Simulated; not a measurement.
# Phonons of AlP, coloured by their Grüneisen parameters

AlP (space group F4̄3m, No. 216), with a = 5.434 Å. Phonons computed with LDA by linear response on a 4 × 4 × 4 mesh of wavevectors (a plane-wave cutoff of 420 eV and 8 × 8 × 8 k-points).

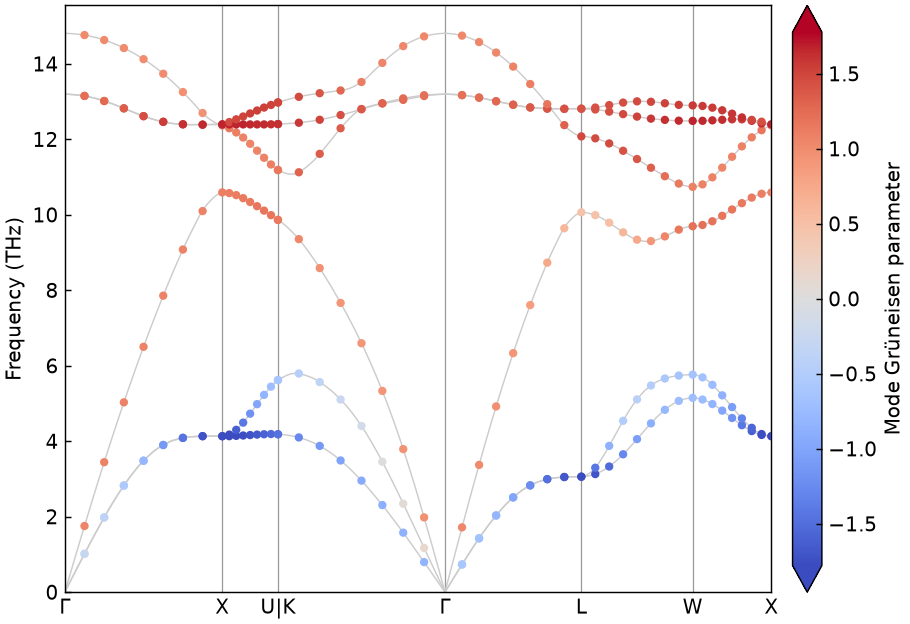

The Grüneisen parameter of a mode, −d ln ω / d ln V, tells how its frequency responds to a change of volume; here it comes from phonons at 98.5 and 101.5 % of the volume. Apart from Γ itself it runs on this path from −1.83 (at X, 4.13 THz) to 1.67 (at X, 12.40 THz). 33 % of the points are negative: these modes stiffen as the crystal expands, and where they dominate, at low temperature, they can make it contract on heating.

Run time: 28 s on 4 threads of Arm Neoverse V2, shared host (DFPT phonons, LDA, AlP, 2 atoms, k-mesh 8×8×8, cutoff 420 eV, q-mesh 4×4×4).
